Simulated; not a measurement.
**GaN under biaxial strain, [001] free**

How do the gap, the valleys and the masses of GaN change in a film strained to its substrate, grown along [001]? The cell was relaxed beforehand at this level; its volume lies 0.6 % under that of the starting entry.

Method: DFT r2SCAN, spin-orbit coupling, plane waves, PAW; PAW set soft_1.

### 1. The structure

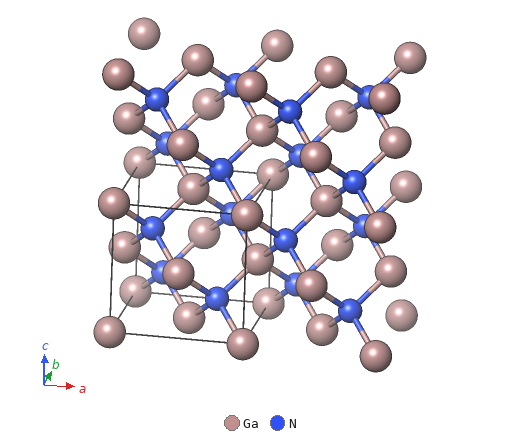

The cell as given, slightly off an axis (gallium pink, nitrogen blue). 2×1×2 cells are drawn. This picture shows the conventional cell, with its axes. Bonds to atoms that aren't drawn are left out. Some periodic images of atoms are drawn too.

### 2. Tighter thresholds

The runs that follow take small differences, which need a base closer to rest than an ordinary relaxation gives.

Contents of input.yaml:

```yaml
crystal:
  lattice:
    - [0.0, 2.2488781877, 2.2488781877]
    - [2.2488781877, 0.0, 2.2488781877]
    - [2.2488781877, 2.2488781877, 0.0]
  atoms:
    - { symbol: Ga, position: [0.0, 0.0, 0.0] }
    - { symbol: "N", position: [0.25, 0.25, 0.25] }
kpoints:
  mp_grid: { grid: [8, 8, 8] }
hamiltonian:
  xc: r2scan
  pseudopotentials: { kind: paw_fr, paw: { folder: soft_1 } }
scf:
  occupations: { method: fixed }
output:
  forces: true
  stress: true
  eigenvalues: true
basis:
  ecutwfc: 600.0
magnetization:
  noncollinear: true
  spin_orbit: true
relax:
  adjacent_minimum: "off"
  f_tol: 0.001
  max_steps: 60
  cell: { stress_tol: 0.01 }
```

Launch:

```sh
dft run input.yaml --threads 4 --pin off --max-ram 9216MiB --backend cpu --events-out ev --progress --plain --runs-dir out
```

Numbers of over 12 decimals in the logs are rounded to 6 here.

The program printed:

```text
Engine: dft, x86_64-unknown-linux-gnu
Pseudopotentials: kind: paw_fr
Pseudopotential: Ga, paw, valence charge 13, recommended cutoff 500 eV (meta_gga), soft_1/Ga.paw
Pseudopotential: N, paw, valence charge 5, recommended cutoff 500 eV (meta_gga), soft_1/N.paw
Functional definition: r2SCAN
  parameter k0 = 0.174
  parameter k1 = 0.065
  parameter a1 = 4.9479
[...]
F+E_penalty+E_count = -4173.88418910 eV   max|allowed force component| = 1.388e-17 eV/Å   (the final SCF, on the basis selected at the relaxed cell)
  cell:  # Å, volume = 22.7472 Å³
    - [0.0, 2.2488781877, 2.2488781877]
    - [2.2488781877, 0.0, 2.2488781877]
    - [2.2488781877, 2.2488781877, 0.0]
  atoms:
    - { symbol: Ga, position: [0.0, 0.0, 0.0] }
    - { symbol: N, position: [0.25, 0.25, 0.25] }
[key lines of the parts left out:]
SCF converged after 5 iterations
Magnetization: |M| = 0.0000 μB,  M = (+0.0000, +0.0000, +0.0000) μB
Free energy (F): -4173.884189 eV
Fermi energy:    9.456649 eV
P = ⅓ Tr σ = 0.0047 GPa (0.047 kbar)
```

The job ended after 18 s (4 threads of Intel Xeon at 2.50GHz (Skylake/Cascade Lake), shared host; peak memory 0.58 GiB).

Little changed from the start: no atom moved by 0.005 Å and no cell edge by 0.1 %.

This step gave:

- free energy: -4173.8842 eV
- pressure: 0.004719 GPa
- energy per atom: -2086.9421 eV
- volume per atom: 11.37 Å³/atom
- VBM k: 0, 0, 0
- CBM k: 0, 0, 0
- gap on the ground-state mesh: 2.167 eV
- direct gap on the ground-state mesh: 2.167 eV

### 3. Cell, strain +0 %

A single point: the atoms stay put, and the electrons are solved self-consistently.

The unstrained member of the series.

Edit input.yaml of step 2 so:

```diff
@@ -14,3 +14,3 @@
 scf:
-  occupations: { method: fixed }
+  occupations: { method: gaussian, width: 0.02 }
 output:
@@ -24,6 +24 @@
   spin_orbit: true
-relax:
-  adjacent_minimum: "off"
-  f_tol: 0.001
-  max_steps: 60
-  cell: { stress_tol: 0.01 }
```

The program printed:

```text
[...]
Crystal: 2 atoms, lattice volume = 22.747 Å³
Basis set: ecut = 600 eV, 749 PW (Γ), exchange–correlation on 108×108×108 points (64 copies of the dense FFT grid, shifted against one another)
Bands: 26, of which v1, the nominal top of the filled ones, is band 18 counted from 1 (17 counted from 0)
[...]
k-point 1: bands = [... 14 lower, 9.2807, 9.2807, 9.2866, 9.2949, 12.7779, 12.7779, 19.7904, 19.7904, ... 4 higher]
  k-point 2: bands = [... 14 lower, 8.9056, 8.9056, 8.9166, 8.9280, 14.0474, 14.0474, 18.9799, 18.9799, ... 4 higher]
  k-point 28: bands = [... 14 lower, 5.6235, 5.6260, 5.7125, 5.7596, 16.1927, 16.2003, 18.6598, 18.6698, ... 4 higher]
[key lines of the parts left out:]
SCF converged after 8 iterations
Magnetization: |M| = 0.0000 μB,  M = (+0.0000, +0.0000, +0.0000) μB
Free energy (F): -4173.884189 eV
Fermi energy:    10.540396 eV
P = ⅓ Tr σ = 0.0046 GPa (0.046 kbar)
```

It took 9.3 s on 4 threads; peak memory 0.56 GiB.

The pressure is 0.00 GPa.

The run ends at a pressure of 0.00 GPa.

### 4. Band edges, strain +0 %

The curvature is taken from levels at small steps around each extremum, in 13 directions and at two step lengths.

input.yaml, the sections that differ from step 3:

```yaml
scf:
  occupations: { method: gaussian, width: 0.01 }
  n_extra_bands: 16
output:
  eigenvalues: true
  eigenstates:
    kpoints:
      - [0.0, 0.0, 0.0]
      - [0.0, 0.002863361, 0.002863361]
      - [0.002863361, 0.0, 0.002863361]
      - [0.002863361, 0.002863361, 0.0]
      - [0.002024702, 0.002024702, 0.004049403]
      - [-0.002024702, 0.002024702, 0.0]
      - [0.002024702, 0.004049403, 0.002024702]
      - [-0.002024702, 0.0, 0.002024702]
      [... 98 more points cut here ...]
checkpoint:
  read: start.run
  write: ck
  compress: false
  write_wavefunctions: false
  write_every: 100000
# crystal, kpoints, hamiltonian, basis, magnetization: as in step 3
```

The program printed:

```text
[...]
Crystal: 2 atoms, lattice volume = 22.747 Å³
Basis set: ecut = 600 eV, 749 PW (Γ), exchange–correlation on 108×108×108 points (64 copies of the dense FFT grid, shifted against one another)
Bands: 34, of which v1, the nominal top of the filled ones, is band 18 counted from 1 (17 counted from 0)
Symmetry: 24 space group operations + 24 with time reversal
[...]
k-point 0: bands = [... 14 lower, 9.4566, 9.4566, 9.4566, 9.4566, 11.6241, 11.6241, 20.3060, 20.3060, ... 12 higher]
  k-point 1: bands = [... 14 lower, 9.2807, 9.2807, 9.2866, 9.2949, 12.7779, 12.7779, 19.7904, 19.7904, ... 12 higher]
  k-point 2: bands = [... 14 lower, 8.9056, 8.9056, 8.9166, 8.9280, 14.0474, 14.0474, 18.9800, 18.9800, ... 12 higher]
  k-point 28: bands = [... 14 lower, 5.6235, 5.6260, 5.7125, 5.7596, 16.1927, 16.2004, 18.6598, 18.6698, ... 12 higher]
[key lines of the parts left out:]
SCF converged after 2 iterations
Magnetization: |M| = 0.0000 μB,  M = (+0.0000, +0.0000, +0.0000) μB
Free energy (F): -4173.884189 eV
Fermi energy:    10.540368 eV
```

Elapsed: 19 s, on 4 threads; peak memory 0.55 GiB.

Principal masses from central differences at 0.008 and 0.03 1/Å; none where several bands meet, where no mass tensor could be fitted or where the gap at the point is too small for a parabola. Band extrema:

```tsv
band	point	k1	k2	k3	valleys in the zone	degeneracy	E - E_VBM (eV)	direct gap there (eV)	m1 (m_e)	m2 (m_e)	m3 (m_e)	DOS mass of one valley (m_e)	conductivity mass (m_e)	non-parabolicity (1/eV)
conduction	Γ	0	0	0	1	2	2.167	2.167	0.171	0.171	0.171	0.171	0.171	-
valence	Γ	0	0	0	1	4	0	2.167	-	-	-	-	-	-
```

The gap is 2.167 eV.

### 5. Cell, strain -0.5 %

The strain in the plane is imposed. The free axis is adjusted in a few runs until its stress vanishes, with the ions relaxed where symmetry leaves them free; the last run is shown.

The cell differs from the one that the last finished run ended in (c 3.180 → 3.164 Å, γ 60.0 → 59.7°).

input.yaml, the sections that differ from step 4:

```yaml
crystal:
  lattice:
    - [0.0, 2.2376337968, 2.2608953456]
    - [2.2376337968, 0.0, 2.2608953456]
    - [2.2376337968, 2.2376337968, 0.0]
  atoms:
    - { symbol: Ga, position: [0.0, 0.0, 0.0] }
    - { symbol: "N", position: [0.25, 0.25, 0.25] }
scf:
  occupations: { method: gaussian, width: 0.02 }
output:
  forces: true
  stress: true
  eigenvalues: true
# kpoints, hamiltonian, basis, magnetization: as in step 4
# checkpoint: removed
```

The program printed:

```text
[...]
Crystal: 2 atoms, lattice volume = 22.641 Å³
Basis set: ecut = 600 eV, 741 PW (Γ), exchange–correlation on 108×108×108 points (64 copies of the dense FFT grid, shifted against one another)
Bands: 26, of which v1, the nominal top of the filled ones, is band 18 counted from 1 (17 counted from 0)
Symmetry: 8 space group operations + 8 with time reversal
[...]
k-point 1: bands = [... 14 lower, 9.3339, 9.3373, 9.3749, 9.3801, 12.8780, 12.8782, 19.8824, 19.8990, ... 4 higher]
  k-point 2: bands = [... 14 lower, 8.9501, 8.9543, 9.0092, 9.0165, 14.1494, 14.1498, 19.0721, 19.0813, ... 4 higher]
  k-point 58: bands = [... 14 lower, 6.7378, 6.7378, 6.7797, 6.7797, 13.3459, 13.3459, 16.9763, 16.9763, ... 4 higher]
[key lines of the parts left out:]
SCF converged after 8 iterations
Magnetization: |M| = 0.0000 μB,  M = (+0.0000, +0.0000, +0.0000) μB
Free energy (F): -4173.883202 eV
Fermi energy:    10.635866 eV
P = ⅓ Tr σ = 0.9269 GPa (9.269 kbar)
```

It took 14 s on 4 threads; peak memory 0.61 GiB.

With a free strain of +0.53 %, built into this cell, the stress on the free axis is gone.

### 6. Band edges, strain -0.5 %

input.yaml, the sections that differ from step 5:

```yaml
scf:
  occupations: { method: gaussian, width: 0.01 }
  n_extra_bands: 16
output:
  eigenvalues: true
  eigenstates:
    kpoints:
      - [0.0, 0.0, 0.0]
      - [0.0, 0.002849044, 0.002849044]
      - [0.002849044, 0.0, 0.002849044]
      - [0.002878661, 0.002878661, 0.0]
      - [0.002014578, 0.002014578, 0.004029156]
      - [-0.002014578, 0.002014578, 0.0]
      - [0.002035521, 0.004050099, 0.002014578]
      - [-0.002035521, -2.0943e-05, 0.002014578]
      [... 98 more points cut here ...]
checkpoint:
  read: start.run
  write: ck
  compress: false
  write_wavefunctions: false
  write_every: 100000
# crystal, kpoints, hamiltonian, basis, magnetization: as in step 5
```

The program printed:

```text
[...]
Crystal: 2 atoms, lattice volume = 22.641 Å³
Basis set: ecut = 600 eV, 741 PW (Γ), exchange–correlation on 108×108×108 points (64 copies of the dense FFT grid, shifted against one another)
Bands: 34, of which v1, the nominal top of the filled ones, is band 18 counted from 1 (17 counted from 0)
Symmetry: 8 space group operations + 8 with time reversal
[...]
k-point 0: bands = [... 14 lower, 9.5388, 9.5388, 9.5447, 9.5447, 11.7271, 11.7271, 20.4085, 20.4085, ... 12 higher]
  k-point 1: bands = [... 14 lower, 9.3339, 9.3373, 9.3750, 9.3801, 12.8781, 12.8782, 19.8824, 19.8990, ... 12 higher]
  k-point 2: bands = [... 14 lower, 8.9501, 8.9544, 9.0092, 9.0165, 14.1494, 14.1498, 19.0722, 19.0813, ... 12 higher]
  k-point 58: bands = [... 14 lower, 6.7378, 6.7378, 6.7797, 6.7797, 13.3459, 13.3459, 16.9763, 16.9763, ... 12 higher]
[key lines of the parts left out:]
SCF converged after 2 iterations
Magnetization: |M| = 0.0000 μB,  M = (+0.0000, +0.0000, +0.0000) μB
Free energy (F): -4173.883202 eV
Fermi energy:    10.635885 eV
```

Elapsed: 24 s, on 4 threads; peak memory 0.62 GiB; 86 s of CPU time.

Principal masses from central differences at 0.008 and 0.03 1/Å; none where several bands meet, where no mass tensor could be fitted or where the gap at the point is too small for a parabola; none for the valence maximum, since another band lies close below it and the curvature changes within a few kT or between the two step lengths. Band extrema:

```tsv
band	point	k1	k2	k3	valleys in the zone	degeneracy	E - E_VBM (eV)	direct gap there (eV)	m1 (m_e)	m2 (m_e)	m3 (m_e)	DOS mass of one valley (m_e)	conductivity mass (m_e)	non-parabolicity (1/eV)
conduction	Γ	0	0	0	1	2	2.182	2.182	0.173	0.173	0.175	0.173	0.173	-
valence	Γ	0	0	0	1	2	0	2.182	-	-	-	-	-	-
```

The gap is 2.182 eV, +15 meV against the first member of the series.

### 7. Cell, strain +0.5 %

The cell differs from the one that the last finished run ended in (c 3.164 → 3.196 Å, α 60.2 → 59.8°, β 60.2 → 59.8°, γ 59.7 → 60.3°; other edges change by under 0.2 %).

input.yaml, the sections that differ from step 6:

```yaml
crystal:
  lattice:
    - [0.0, 2.2601225786, 2.2368610298]
    - [2.2601225786, 0.0, 2.2368610298]
    - [2.2601225786, 2.2601225786, 0.0]
  atoms:
    - { symbol: Ga, position: [0.0, 0.0, 0.0] }
    - { symbol: "N", position: [0.25, 0.25, 0.25] }
scf:
  occupations: { method: gaussian, width: 0.02 }
output:
  forces: true
  stress: true
  eigenvalues: true
# kpoints, hamiltonian, basis, magnetization: as in step 6
# checkpoint: removed
```

The program printed:

```text
[...]
Crystal: 2 atoms, lattice volume = 22.852 Å³
Basis set: ecut = 600 eV, 749 PW (Γ), exchange–correlation on 108×108×108 points (64 copies of the dense FFT grid, shifted against one another)
Bands: 26, of which v1, the nominal top of the filled ones, is band 18 counted from 1 (17 counted from 0)
Symmetry: 8 space group operations + 8 with time reversal
[...]
k-point 1: bands = [... 14 lower, 9.1946, 9.1977, 9.2346, 9.2395, 12.6795, 12.6796, 19.6796, 19.6956, ... 4 higher]
  k-point 2: bands = [... 14 lower, 8.8154, 8.8195, 8.8729, 8.8802, 13.9464, 13.9468, 18.8732, 18.8819, ... 4 higher]
  k-point 58: bands = [... 14 lower, 6.5219, 6.5219, 6.5642, 6.5642, 13.1083, 13.1083, 16.5440, 16.5440, ... 4 higher]
[key lines of the parts left out:]
SCF converged after 8 iterations
Magnetization: |M| = 0.0000 μB,  M = (+0.0000, +0.0000, +0.0000) μB
Free energy (F): -4173.883232 eV
Fermi energy:    10.468810 eV
P = ⅓ Tr σ = -0.8996 GPa (-8.996 kbar)
```

Elapsed: 14 s, on 4 threads; peak memory 0.6 GiB.

With a free strain of -0.53 %, built into this cell, the stress on the free axis is gone.

### 8. Band edges, strain +0.5 %

input.yaml, the sections that differ from step 7:

```yaml
scf:
  occupations: { method: gaussian, width: 0.01 }
  n_extra_bands: 16
output:
  eigenvalues: true
  eigenstates:
    kpoints:
      - [0.0, 0.0, 0.0]
      - [0.0, 0.002877677, 0.002877677]
      - [0.002877677, 0.0, 0.002877677]
      - [0.00284806, 0.00284806, 0.0]
      - [0.002034825, 0.002034825, 0.00406965]
      - [-0.002034825, 0.002034825, 0.0]
      - [0.002013882, 0.004048708, 0.002034825]
      - [-0.002013882, 2.0943e-05, 0.002034825]
      [... 98 more points cut here ...]
checkpoint:
  read: start.run
  write: ck
  compress: false
  write_wavefunctions: false
  write_every: 100000
# crystal, kpoints, hamiltonian, basis, magnetization: as in step 7
```

The program printed:

```text
[...]
Crystal: 2 atoms, lattice volume = 22.852 Å³
Basis set: ecut = 600 eV, 749 PW (Γ), exchange–correlation on 108×108×108 points (64 copies of the dense FFT grid, shifted against one another)
Bands: 34, of which v1, the nominal top of the filled ones, is band 18 counted from 1 (17 counted from 0)
Symmetry: 8 space group operations + 8 with time reversal
[...]
k-point 0: bands = [... 14 lower, 9.3709, 9.3709, 9.4151, 9.4151, 11.5225, 11.5225, 20.2056, 20.2056, ... 12 higher]
  k-point 1: bands = [... 14 lower, 9.1946, 9.1978, 9.2346, 9.2396, 12.6795, 12.6796, 19.6796, 19.6956, ... 12 higher]
  k-point 2: bands = [... 14 lower, 8.8154, 8.8196, 8.8729, 8.8802, 13.9464, 13.9468, 18.8732, 18.8819, ... 12 higher]
  k-point 58: bands = [... 14 lower, 6.5219, 6.5219, 6.5642, 6.5642, 13.1083, 13.1083, 16.5440, 16.5440, ... 12 higher]
[key lines of the parts left out:]
SCF converged after 2 iterations
Magnetization: |M| = 0.0000 μB,  M = (+0.0000, +0.0000, +0.0000) μB
Free energy (F): -4173.883232 eV
Fermi energy:    10.468831 eV
```

The job ended after 30 s (4 threads; peak memory 0.61 GiB).

Principal masses from central differences at 0.008 and 0.03 1/Å; none where several bands meet, where no mass tensor could be fitted or where the gap at the point is too small for a parabola; none for the valence maximum, since another band lies close below it and the curvature changes within a few kT or between the two step lengths. Band extrema:

```tsv
band	point	k1	k2	k3	valleys in the zone	degeneracy	E - E_VBM (eV)	direct gap there (eV)	m1 (m_e)	m2 (m_e)	m3 (m_e)	DOS mass of one valley (m_e)	conductivity mass (m_e)	non-parabolicity (1/eV)
conduction	Γ	0	0	0	1	2	2.107	2.107	0.168	0.17	0.17	0.169	0.169	-
valence	Γ	0	0	0	1	2	0	2.107	-	-	-	-	-	-
```

The gap is 2.107 eV, -60 meV against the first member of the series.

### 9. Cell, strain -1 %

The cell differs from the one that the last finished run ended in (c 3.196 → 3.149 Å, α 59.8 → 60.3°, β 59.8 → 60.3°, γ 60.3 → 59.3°; other edges change by under 0.2 %).

input.yaml, the sections that differ from step 8:

```yaml
crystal:
  lattice:
    - [0.0, 2.2263894058, 2.2726870062]
    - [2.2263894058, 0.0, 2.2726870062]
    - [2.2263894058, 2.2263894058, 0.0]
  atoms:
    - { symbol: Ga, position: [0.0, 0.0, 0.0] }
    - { symbol: "N", position: [0.25, 0.25, 0.25] }
scf:
  occupations: { method: gaussian, width: 0.02 }
output:
  forces: true
  stress: true
  eigenvalues: true
# kpoints, hamiltonian, basis, magnetization: as in step 8
# checkpoint: removed
```

The program printed:

```text
[...]
Crystal: 2 atoms, lattice volume = 22.531 Å³
Basis set: ecut = 600 eV, 733 PW (Γ), exchange–correlation on 108×108×108 points (64 copies of the dense FFT grid, shifted against one another)
Bands: 26, of which v1, the nominal top of the filled ones, is band 18 counted from 1 (17 counted from 0)
Symmetry: 8 space group operations + 8 with time reversal
[...]
k-point 1: bands = [... 14 lower, 9.3873, 9.3916, 9.4696, 9.4742, 12.9822, 12.9825, 19.9740, 20.0069, ... 4 higher]
  k-point 2: bands = [... 14 lower, 8.9924, 8.9976, 9.1101, 9.1167, 14.2548, 14.2555, 19.1602, 19.1785, ... 4 higher]
  k-point 58: bands = [... 14 lower, 6.8501, 6.8501, 6.8918, 6.8918, 13.4726, 13.4726, 17.1968, 17.1968, ... 4 higher]
[key lines of the parts left out:]
SCF converged after 8 iterations
Magnetization: |M| = 0.0000 μB,  M = (+0.0000, +0.0000, +0.0000) μB
Free energy (F): -4173.880213 eV
Fermi energy:    10.735095 eV
P = ⅓ Tr σ = 1.8886 GPa (18.886 kbar)
```

Wall time 15 s (4 threads); peak memory 0.6 GiB.

With a free strain of +1.06 %, built into this cell, the stress on the free axis is gone.

### 10. Band edges, strain -1 %

input.yaml, the sections that differ from step 9:

```yaml
scf:
  occupations: { method: gaussian, width: 0.01 }
  n_extra_bands: 16
output:
  eigenvalues: true
  eigenstates:
    kpoints:
      - [0.0, 0.0, 0.0]
      - [0.0, 0.002834727, 0.002834727]
      - [0.002834727, 0.0, 0.002834727]
      - [0.002893675, 0.002893675, 0.0]
      - [0.002004455, 0.002004455, 0.004008909]
      - [-0.002004455, 0.002004455, 0.0]
      - [0.002046137, 0.004050592, 0.002004455]
      - [-0.002046137, -4.1682e-05, 0.002004455]
      [... 98 more points cut here ...]
checkpoint:
  read: start.run
  write: ck
  compress: false
  write_wavefunctions: false
  write_every: 100000
# crystal, kpoints, hamiltonian, basis, magnetization: as in step 9
```

The program printed:

```text
[...]
Crystal: 2 atoms, lattice volume = 22.531 Å³
Basis set: ecut = 600 eV, 733 PW (Γ), exchange–correlation on 108×108×108 points (64 copies of the dense FFT grid, shifted against one another)
Bands: 34, of which v1, the nominal top of the filled ones, is band 18 counted from 1 (17 counted from 0)
Symmetry: 8 space group operations + 8 with time reversal
[...]
k-point 0: bands = [... 14 lower, 9.6307, 9.6307, 9.6364, 9.6364, 11.8338, 11.8338, 20.5156, 20.5156, ... 12 higher]
  k-point 1: bands = [... 14 lower, 9.3874, 9.3916, 9.4696, 9.4743, 12.9822, 12.9825, 19.9740, 20.0069, ... 12 higher]
  k-point 2: bands = [... 14 lower, 8.9925, 8.9976, 9.1101, 9.1167, 14.2548, 14.2555, 19.1602, 19.1785, ... 12 higher]
  k-point 58: bands = [... 14 lower, 6.8501, 6.8501, 6.8918, 6.8918, 13.4726, 13.4726, 17.1968, 17.1968, ... 12 higher]
[key lines of the parts left out:]
SCF converged after 2 iterations
Magnetization: |M| = 0.0000 μB,  M = (+0.0000, +0.0000, +0.0000) μB
Free energy (F): -4173.880213 eV
Fermi energy:    10.735113 eV
```

Run time: 32 s. Hardware: 4 threads; peak memory 0.61 GiB.

Principal masses from central differences at 0.008 and 0.03 1/Å; none where several bands meet, where no mass tensor could be fitted or where the gap at the point is too small for a parabola; none for the valence maximum, since another band lies close below it and the curvature changes within a few kT or between the two step lengths. Band extrema:

```tsv
band	point	k1	k2	k3	valleys in the zone	degeneracy	E - E_VBM (eV)	direct gap there (eV)	m1 (m_e)	m2 (m_e)	m3 (m_e)	DOS mass of one valley (m_e)	conductivity mass (m_e)	non-parabolicity (1/eV)
conduction	Γ	0	0	0	1	2	2.197	2.197	0.174	0.174	0.178	0.175	0.175	-
valence	Γ	0	0	0	1	2	0	2.197	-	-	-	-	-	-
```

The gap is 2.197 eV, +30 meV against the first member of the series.

[end of part 1 of 3]

[Launcher and loader lines and one remark on files are left out of these logs.]

[Logs are printed without paths, hosts, clocks, repeated set-up lines and the standing remarks that a program may print on its own settings, such as how far it seeks lower states.]

[Hosts, paths, dates, database ids (printed as entryN), source tags and the programs' standing remarks are cut or masked in the printed files.]
